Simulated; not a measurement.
# Charge state −1 of N_C-V_Si in SiC (F-43m), part 2 of 2

One charge state (−1) of a complex in SiC (F-43m), run in a cell of 64 host atoms with 1 site emptied and 1 N put on a site of the host.

Plane-wave PAW DFT, r2SCAN; relaxation and single points of a defect supercell at fixed charge in a uniform background.

So far: The structure; Relaxation, r2SCAN.

### 2. Relaxation, r2SCAN (continued)

Level of this step: plane-wave PAW DFT, r2SCAN; relaxation of all atoms of a defect supercell at fixed charge in a uniform background.

The steps of the relaxation:

```csv
step,energy less that of the first step (eV),largest force component (eV/Å)
1,0.0000,3.3329
2,-2.6635,1.7075
3,-3.5751,0.1673
4,-3.5732,0.1772
5,-3.5837,0.0271
6,-3.5840,0.0089
```

Relaxation step 4 was tried and not accepted.

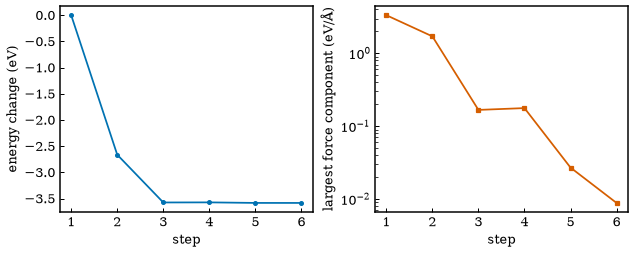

Energy and largest force along the relaxation.

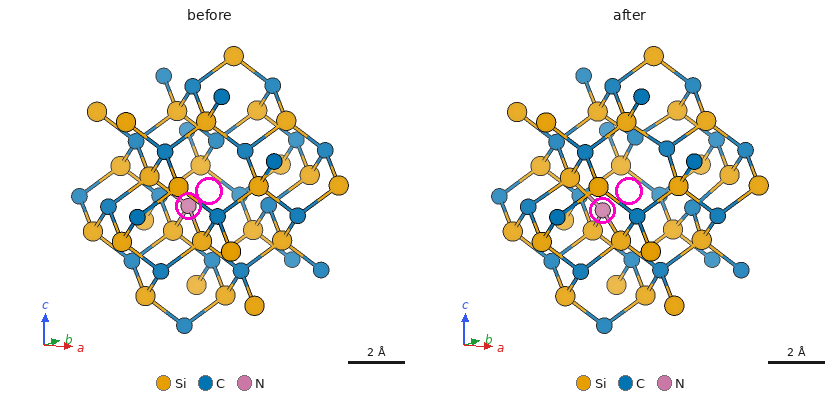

Before and after: the atoms that start within 5 Å of the centre. N8, which moves most, is ringed if it is among them. A ring with no atom in it marks the empty centre.

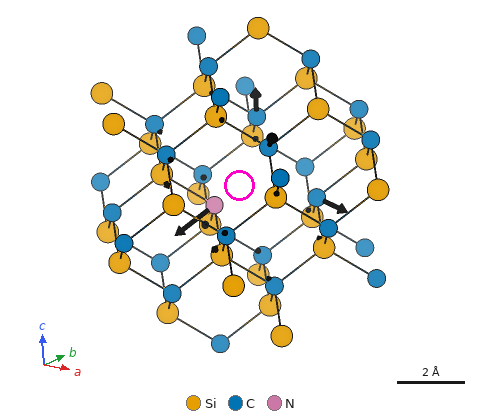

Displacements in the relaxation from the typed sites near the centre, exaggerated, the mean shift taken out; the longest in the cell stands for 0.26 Å. A ring marks the centre wherever it is empty.

The atoms that moved most (Å, from the sites as typed, ahead of the random displacement, the mean shift of all atoms taken out):

```csv
atom,dx,dy,dz,length
N8,-0.153,-0.153,0.153,0.264
C53,0.106,-0.088,-0.106,0.173
C46,0.106,0.106,0.087,0.173
C31,-0.087,0.106,-0.106,0.173
Si19,0.014,0.014,0.046,0.050
Si12,0.014,-0.046,-0.014,0.050
Si34,-0.046,0.013,-0.013,0.050
C21,0.022,0.000,0.023,0.031
```

The largest force component ends at 0.0089 eV/Å, within the tolerance of 0.01 eV/Å. The energy fell by 3.58 eV, counted from the randomly displaced start.

Neighbours of the ideal centre at the end:

```csv
atom,distance (Å)
N8,1.208
Si12,2.343
Si19,2.345
Si34,2.347
C31,2.538
C46,2.539
C53,2.542
C14,3.189
C15,3.190
C21,3.191
C37,3.193
C23,3.193
Si27,3.194
C38,3.194
Si42,3.195
Si28,3.195
```

### 3. Levels and charges at this geometry

Defect states can disperse in a cell of this size, so the energy is taken again at a 2×2×2 shifted mesh, on the relaxed structure. This run also reports how far each state near the gap is spread, and the spin density at the nuclei.

The sampling is now a 2×2×2 shifted mesh.

qm1_M2.point/input.yaml reads:

```yaml
crystal:
  checkpoint: "../qm1_M2.relax_smeared.run"
  host: checkpoint
total_charge: -1
basis:
  ecutwfc: 500
  xc_grid: 2
hamiltonian:
  xc: r2scan
kpoints:
  mp_grid: { grid: [2, 2, 2], shift: [0.5, 0.5, 0.5] }
magnetization:
  spin_polarized: true
  initial_magnetization: 2
  spin_locking: { lock_magnetization: hard }
scf:
  occupations: { method: fermi_dirac, width: 0.01 }
  max_iter: 100
output:
  forces: true
  eigenvalues: true
  charged_corrections:
    epsilon: 7.06
    static_epsilon: 10.43
    defect_position: [0.4375, 0.4375, 0.4375]
  eigenstates: { localisation: true }
  populations: true
  efg: {}
  band_densities: [{ bands: [v1, v1] }, { bands: [c1, c1] }]
  write_density: true
  write_potential: true
  volumetric_format: npy
checkpoint:
  read: "../qm1_M2.relax_smeared.run"
  write: "../qm1_M2.point.run"
  compress: false
  write_wavefunctions: false
  write_every: 100000
```

Command:

```sh
dft run input.yaml --threads 4 --pin off --max-ram 9420MiB --backend cpu --events-out ev --progress --plain --runs-dir out
```

Numbers of over 12 decimals in the logs are rounded to 6 here.

Log:

```text
[...]
Warning: the atoms were moved onto the symmetric positions of the space group found under crystal.symmetry.tolerance 1.0e-5 (fractional; [...]
Warning: at least one further symmetry operation maps every atom of the structure, as the run holds it, onto an atom to within 3.24e-5 (fractional), and is not used: no operation is sought that the atoms, as the run holds them, miss by more than 2.00e-5, [...]
[...]
Warning: checkpoint.read: the run can stay near the saved state's solution: 49 site(s) moved relative to the saved geometry (max |Δs| = 6.827e-6 fractional); [...]
crystal.checkpoint: the structure is that of <dir>, a `relax` run, at its step 6: its result, under r2scan at a charge of -1 e; 63 atoms read, 0 with a starting moment; crystal.structure_sha256 for this input is
[...]
Crystal: 63 atoms, lattice volume = 661.368 Å³
Basis set: ecut = 500 eV, 16831 PW (Γ), exchange–correlation on 128×128×128 points (8 copies of the dense FFT grid, shifted against one another)
Bands: 191, of which v1, the nominal top of the filled ones, is band 127 counted from 1 (126 counted from 0)
Symmetry: 2 space group operations
[...]
k-points: 3 of 8 (time reversal used)
[...]
Starting moments: Σ|m| = 2 μB on 63 of 63 sites; this step starts from the density that it was given
[...]
SCF iter  10: F=-28002.216998 eV  HF=-28002.216998 eV  |F-HF|=7.98e-9  |Δ(HF+E_count)|=   1.86e-8  Δρ=7.51e-7 (↑7.51e-7 ↓7.00e-7)  dr2=1.36e-8  dr2_τ=6.36e-11  dr2_m=3.35e-10  M=2.000 μB ∫|m|=2.279 μB  ethr=2.43e-11  ⟨swp⟩=8.0  Hψ=5777  notcnv=0
SCF 1 converged in 10 iterations: F = -28002.216998 eV  dr2 = 1.36e-8
[...]
this state was not tested for a lower state beside it, because the mixer in use, unlike msr1, does not test its closes by its own steps (another_mixer; see scf.mixing.algorithm and scf.lower_state_search)
SCF converged after 10 iterations
Magnetization: 2.0000 μB (128.0000 up, 126.0000 down)
Absolute magnetization: 2.2823 μB (∫|ρ↑−ρ↓|, with the PAW one-centre terms)
[...]
Per-site moments (μB) at R_I (Å): [(-4.185606196303057e-5, 0.776369), (-0.00050368, 0.776769), (-0.00050368, 0.776769), [... 60 left out ...]
Free energy (F): -28002.216998 eV
[...]
Internal energy: -28002.216998 eV  (E = F + TS)
E sigma→0 (E₀):  -28002.216998 eV
Fermi energy:    10.179807 (↑ 10.631401, ↓ 10.179807) eV
[...]
--- Forces (eV/Å), atoms counted from 1 ---
  atom   1  Si    -0.00302231    -0.00298733     0.00302231
  atom   2  Si    -0.00234255     0.00642822    -0.00606191
  [... 5 atoms left out ...]
  atom   8  N      0.13070976     0.13100581    -0.13070976
  [... 3 atoms left out ...]
  atom  12  Si    -0.00537430    -0.02570831     0.00537430
  [... 1 atom left out ...]
  atom  14  C     -0.02540867    -0.00599004    -0.01547069
  atom  15  C      0.01547069    -0.00599004     0.02540867
  [... 3 atoms left out ...]
  atom  19  Si    -0.00582825    -0.00541214     0.02504829
  [... 1 atom left out ...]
  atom  21  C     -0.02515858     0.01534970     0.00653074
  [... 9 atoms left out ...]
  atom  31  C      0.20565916    -0.11150334     0.11090437
  [... 2 atoms left out ...]
  atom  34  Si    -0.02504829    -0.00541214     0.00582825
  [... 11 atoms left out ...]
  atom  46  C     -0.11090437    -0.11150334    -0.20565916
  [... 6 atoms left out ...]
  atom  53  C     -0.11107220     0.20555476     0.11107220
  [... 10 atoms left out ...]
  max |Σ_I F_I| component: 4.84e-3 eV/Å
--- PAW observables at the nuclei: V_zz in 10²¹ V/m², potentials from the cell's mean, atoms counted from 1 ---
  [... 14 lines on atoms farther from the defect left out ...]
  atom   8  N  V_zz =    -5.997061   η = 0.0001   by run symmetry: allowed
            electrostatic potential = -516.991275 V   contact ρ = 1408.931564 e/Å³   contact ρ_s (e/Å³): all electrons -0.050889, valence -0.045037
  [... 6 lines on atoms farther from the defect left out ...]
  atom  12  Si V_zz =    +1.595368   η = 0.4168   by run symmetry: allowed
[...]
atom  14  C  V_zz =    +0.324342   η = 0.1757   by run symmetry: allowed
[...]
atom  15  C  V_zz =    +0.324342   η = 0.1757   by run symmetry: allowed
[...]
atom  19  Si V_zz =    +1.594259   η = 0.4178   by run symmetry: allowed
[...]
atom  21  C  V_zz =    +0.324329   η = 0.1763   by run symmetry: allowed
[...]
atom  31  C  V_zz =    +2.025495   η = 0.0495   by run symmetry: allowed
[...]
atom  34  Si V_zz =    +1.594259   η = 0.4178   by run symmetry: allowed
[...]
atom  46  C  V_zz =    +2.025495   η = 0.0495   by run symmetry: allowed
[...]
atom  53  C  V_zz =    +2.029319   η = 0.0492   by run symmetry: allowed
[...]
--- Charged-cell corrections in eV (Makov–Payne, q = -1.000 e, ε = 7.060 of the electrons, 10.430 with the ions) ---
[...]
E_corr1          = +0.332104  (monopole, q²α_M/2εL)
  F Makov-Payne    = n/a  (the rows are of the electrons' constant alone; dft place-levels tells what screens the charge)
[...]
--- Band table (eV; the first three rows and the last of 6) ---
[...]
[... further k-points left out ...]
--- Löwdin populations: 63 sites ---
  site symbol       q [e]    m [muB]
     0     Si      2.9091    -0.0002
     1     Si      2.9088    -0.0017
  [... 5 atoms left out ...]
     7      N      5.9531     0.0018
  [... 3 atoms left out ...]
    11     Si      2.8042    -0.0009
  [... 1 atom left out ...]
    13      C      5.0273     0.0036
    14      C      5.0273     0.0036
  [... 3 atoms left out ...]
    18     Si      2.8042    -0.0009
  [... 1 atom left out ...]
    20      C      5.0273     0.0036
  [... 9 atoms left out ...]
    30      C      4.9094     0.5876
  [... 2 atoms left out ...]
    33     Si      2.8042    -0.0009
  [... 11 atoms left out ...]
    45      C      4.9094     0.5876
  [... 6 atoms left out ...]
    52      C      4.9091     0.5883
  [... 10 atoms left out ...]
  spilling = 0.010812 (of n_electrons = 254.000000)
--- Band densities, each state counted as filled ---
  window                                       electrons  max residual (eV)  cut levels
  bands: [v1, v1]                    1.000000 + 1.000000             3.3e-4           2
  bands: [c1, c1]                    1.000000 + 1.000000             3.3e-4           2
```

Run time: 99 s. Hardware: 4 threads of Arm Neoverse V2, shared host; peak memory 3.5 GiB.

Reading the cycles: dr2 is the Hartree energy of the density residual (eV), the measure of convergence; HF is the Harris–Foulkes estimate of the energy, which meets the free energy F at convergence.

Under r2SCAN at a 2×2×2 shifted mesh the largest force component on this structure is 0.21 eV/Å, so it isn't at rest in these settings.

States next to the filling edge at the first k-point, on the run's own zero (eigenstates.tsv). The participation number counts the atoms that a state is spread over, of 63; bands count from 0.

```csv
spin,band,energy (eV),occupation,participation,largest share on,share
down,120,8.230,1.00,36.5,C13,0.07
down,121,8.231,1.00,7.3,N8,0.34
down,122,8.438,1.00,43.2,C29,0.04
down,123,8.675,1.00,43.1,C61,0.04
down,124,8.675,1.00,43.1,C60,0.04
down,125,9.352,1.00,9.0,C31,0.19
down,126,10.974,0.00,5.6,C31,0.29
down,127,10.975,0.00,5.6,C53,0.39
down,128,11.814,0.00,58.9,Si4,0.03
down,129,11.814,0.00,58.9,Si2,0.02
down,130,11.816,0.00,59.0,Si1,0.02
up,122,8.270,1.00,7.9,N8,0.32
up,123,8.397,1.00,43.2,C29,0.04
up,124,8.608,1.00,41.6,C61,0.05
up,125,8.608,1.00,41.6,C60,0.05
up,126,9.501,1.00,6.8,C53,0.34
up,127,9.502,1.00,6.8,C31,0.26
up,128,11.779,0.00,58.6,Si12,0.02
up,129,11.789,0.00,58.6,Si4,0.03
up,130,11.789,0.00,58.6,Si2,0.02
up,131,13.085,0.00,56.0,Si1,0.03
up,132,13.192,0.00,55.9,Si25,0.03
```

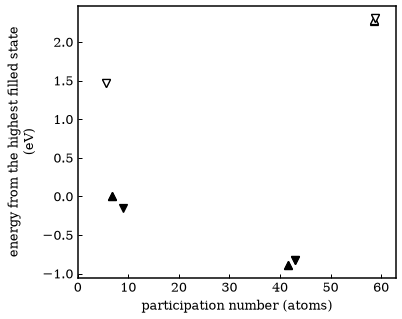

States next to the filling edge at the first k-point: energy against spread. Filled marks are occupied, open marks empty; triangles up and down are the spins.

Under r2SCAN at the first k-point of a 2×2×2 shifted mesh, the highest filled state is spin up, spread over 7 of 63 atoms, and the lowest empty one, 1.47 eV above it, is spin down, spread over 6 of 63 atoms.

Löwdin populations of the atoms near the centre, and their excess over far atoms of the same element, which can also hold differences between inequivalent host sites (the log counts sites from 0):

```csv
atom,distance from the centre (Å),electrons,excess
N8,1.21,5.953,-
Si12,2.34,2.804,-0.107
Si19,2.34,2.804,-0.107
Si34,2.35,2.804,-0.107
C31,2.54,4.909,-0.116
C46,2.54,4.909,-0.116
C53,2.54,4.909,-0.116
C14,3.19,5.027,0.002
```

The largest moments in the atoms' spheres: C53 0.31, C31 0.31, C46 0.31, C55 0.03, C54 0.03, C30 0.02 μB.

Contact couplings A = (2/3) μ0 ge μB gN μN ρs / (2S h), for each element's most abundant magnetic isotope:

```csv
atom,isotope,distance from the centre (Å),contact spin density (e/Å³),A (MHz)
C31,13C,2.54,0.838,69.8
C46,13C,2.54,0.838,69.8
C53,13C,2.54,0.838,69.8
Si59,29Si,3.88,-0.210,13.8
Si57,29Si,3.88,-0.210,13.8
Si58,29Si,3.88,-0.210,13.8
Si50,29Si,3.20,-0.170,11.2
Si51,29Si,3.20,-0.170,11.2
Si28,29Si,3.20,-0.170,11.2
Si44,29Si,3.20,-0.170,11.2
```

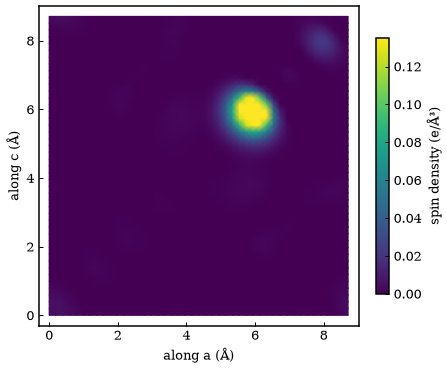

Spin density in the ac plane at fractional y = 0.438, through the centre.

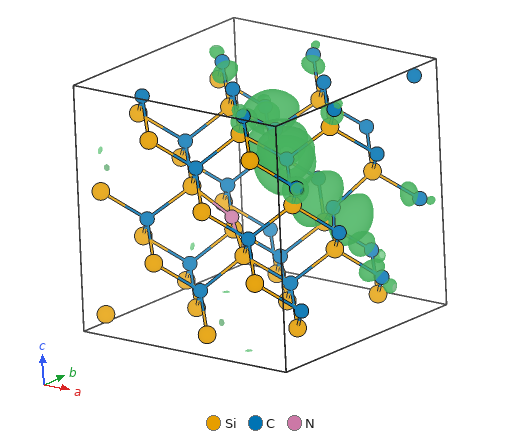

Surface of spin density = 0.019 e/Å³, which holds about 70 % of the integral of its size. Bonds to atoms that aren't drawn are left out.

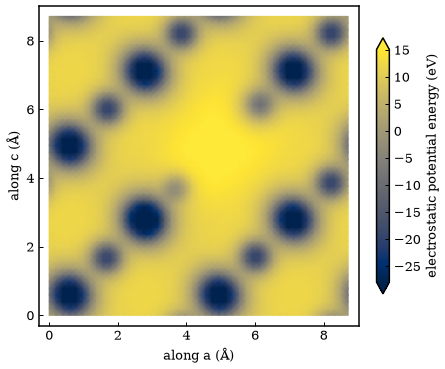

Electrostatic potential energy in the ac plane at fractional y = 0.438, through the centre. With pseudopotentials it is smooth inside the atoms' cores, unlike the true potential.

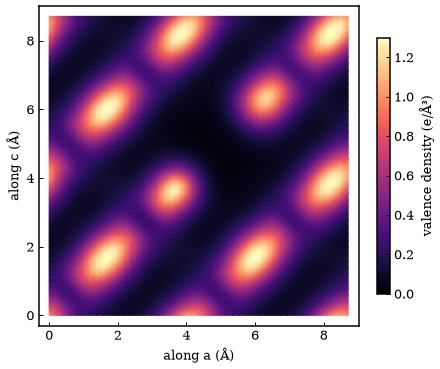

Valence density in the ac plane at fractional y = 0.438, through the centre. It is the smooth field of the valence electrons, not physical close to the nuclei.

From the caveats of place-levels on the r2SCAN run of this state at a 2×2×2 shifted mesh, each cut to its opening words:

- charge −1 (2 μB): it parts from the run at its places by a charge that spreads by about 1.9 Å along one vector (1.5 Å or more is wide), by its potential at epsilon 7.06, taken [...]
- charge −1 (2 μB): flagged: stability check not made

### 4. Summary of results

```yaml
charge: −1
total_moment: 2.00 μB, locked in the input
energy_gained_in_the_first_finished_relaxation_of_this_state_as_set_up: 3.58 eV, from the randomly displaced start
largest_displacement_from_the_ideal_sites: 0.26 Å
atoms_nearest_to_the_centre: N 1.21, Si 2.34, Si 2.34, Si 2.35, C 2.54, C 2.54, C 2.54 Å
correction_by_place_levels_image_charge_and_alignment_r2scan: 0.54 eV
highest_filled_state_at_the_first_k_point: spin up, spread over 7 of 63 atoms
lowest_empty_state_at_the_first_k_point: 1.47 eV above it, spin down, spread over 6 of 63 atoms
```

**Reading.** At charge −1 the cell relaxes by 3.58 eV from its start (a figure that depends in part on that start) in its first finished relaxation; after the last one (r2SCAN) atoms stand up to 0.26 Å from the ideal sites; at the first k-point the highest filled state is spread over 7 of 63 atoms and the lowest empty one lies 1.47 eV above it. place-levels (r2SCAN) holds charge −1 at 2 μB, and puts (0/−1) at 1.18 eV above the valence top, with a gap of 1.71 eV. The energy fell by 3.584 eV from the randomly displaced start; against the sites as typed, N8 ends farthest off, by 0.26 Å, once the mean shift is taken out. Against a neutral run at the same places, place-levels reads the difference in charge as wide (1.95 Å where it is widest against the cell, wide from 1.51 Å); the carrier so read can be that of either run. What this leaves open: the images are only 8.7 Å apart; r2SCAN makes the gap too small and tends to spread out bound carriers; force components of up to 0.21 eV/Å remain in a run at the final settings.

[Logs are printed without paths, hosts, clocks, repeated set-up lines and the standing remarks that a program may print on its own settings, such as how far it seeks lower states.]

[Hosts, paths, dates, database ids (printed as entryN), source tags and the programs' standing remarks are cut or masked in the printed files.]

[A defect's name tells the site on which it was built; relaxed atoms can leave that site.]

[For some hosts the program warned that the k-mesh of the response run may be too coarse for force constants and the static dielectric constant; such warnings are not shown here.]
